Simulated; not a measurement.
Input of the run:

```
crystal:
  lattice:
    - [-1.66, 1.66, 4.096]
    - [1.66, -1.66, 4.096]
    - [1.66, 1.66, -4.096]
  atoms:
    - { symbol: Ge, position: [0.3333, 0.3333, 0.0] }
    - { symbol: Ge, position: [0.6667, 0.6667, 0.0] }
    - { symbol: W, position: [0.0, 0.0, 0.0] }
kpoints:
  mp_grid: { grid: [12, 12, 15] }
  band_path:
    path:
      - [0.0, 0.0, 0.0]
      - [0.0, 0.0, 0.5]
      - [0.25, 0.25, 0.25]
      - [0.0, 0.5, 0.0]
      - [0.0, 0.0, 0.0]
      - [0.5, 0.5, -0.5]
      - [0.2910616398, 0.7089383602, -0.2910616398]
      - [-0.2910616398, 0.2910616398, 0.2910616398]
      - [0.0, 0.0, 0.0]
    npoints: 8
scf:
  occupations: { method: fermi_dirac, width: 0.03 }
hamiltonian:
  xc: pbe
  pseudopotentials: { kind: paw }
output:
  forces: true
  stress: true
  eigenvalues: true
  efg: { contact_densities: true }
  populations: true
  bader: true
  dos: { projected: true, de: 0.2, e_range: [-14, 8] }
```

What will the band structure and density of states look like? The path is Γ–X–P–N–Γ–M–S–S0–Γ.

A metal: 2 bands cross the Fermi level along this path. At Γ the nearest levels lie 2.60 eV below and 0.76 eV above the Fermi level. The density of states at the Fermi level is about 0.81 per eV and cell (mean within 0.25 eV), or 0.27 per atom. By projected weight, the states within 0.3 eV of the Fermi level are W 5d (75 %) and Ge 4p (20 %).

The atoms aren't at rest in this cell (largest force 0.6 eV/Å), so the relaxed material can differ. Spin-orbit coupling is left out, which matters for W.

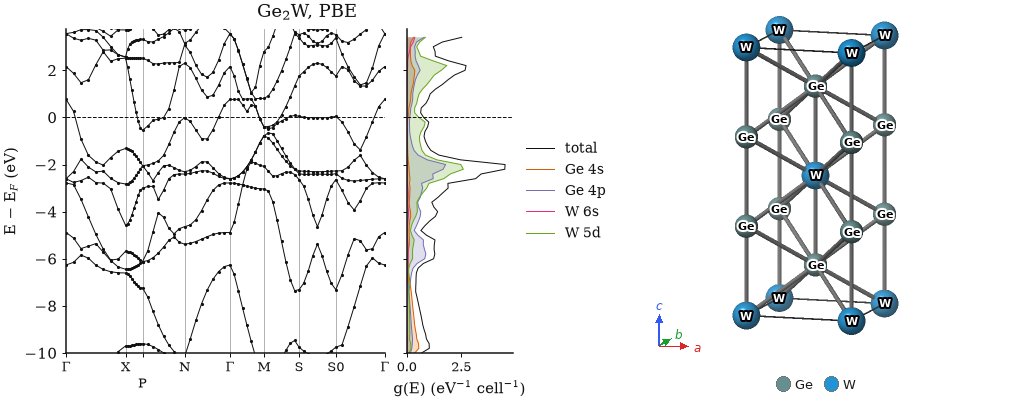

Band structure and density of states, beside the structure. Energies are counted from the Fermi level. The path runs straight from each named point to the next. The partial curves are projected on Löwdin-orthogonalised atomic shells.

Figure made from data computed with an electronic-structure code.

Timing: the run behind this (3 atoms in its input) needed 99 s (wall time) on one thread (processor not recorded). The program was a development build.
